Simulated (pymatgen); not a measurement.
# Simulated X-ray powder pattern of LiVO₂

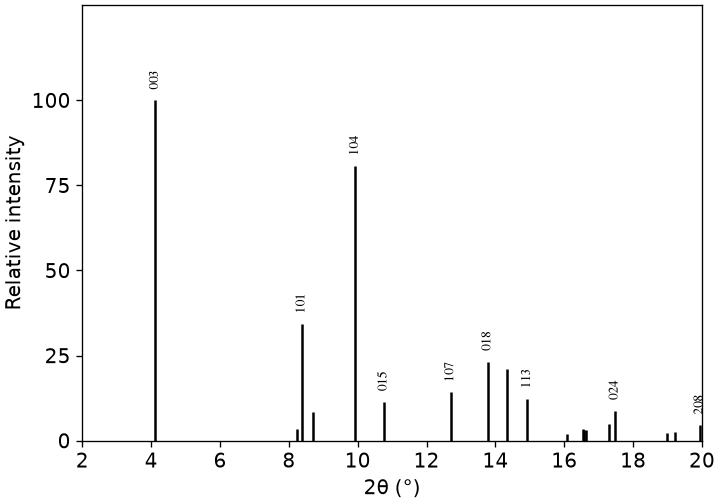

LiVO₂ in the trigonal space group R3̄m; a = 2.837 Å and c = 14.773 Å. What is shown is a simulation from the crystal structure: X-rays of 0.3542 Å, from 2° to 20°, kinematic theory, B factors of 0.8 to 1.1 Å². Lines under 2 % of the strongest are left out.

The highest line, (003), stands at 2θ = 4.12° (d = 4.925 Å). The next strongest, (104) at 9.93°, reaches 81 % of it. The lines (003), (006) and (0 0 12) are orders of reflection by the same planes, stacked along the long c axis.

The nine strongest lines:

| 2θ (°) | d (Å) | hkl | planes | relative intensity |
| --- | --- | --- | --- | --- |
| 4.12 | 4.925 | 003 | 2 | 100 |
| 8.38 | 2.424 | 101 | 6 | 34 |
| 9.93 | 2.046 | 104 | 6 | 81 |
| 10.76 | 1.889 | 015 | 6 | 11 |
| 12.70 | 1.601 | 107 | 6 | 14 |
| 13.78 | 1.476 | 018 | 6 | 23 |
| 14.34 | 1.419 | 110 | 6 | 21 |
| 14.93 | 1.363 | 113 | 12 | 12 |
| 17.48 | 1.166 | 024 | 6 | 9 |

The run (pymatgen, X-ray powder pattern, LiVO2) took 1.5 s on 1 thread of Arm Neoverse V1, shared host.
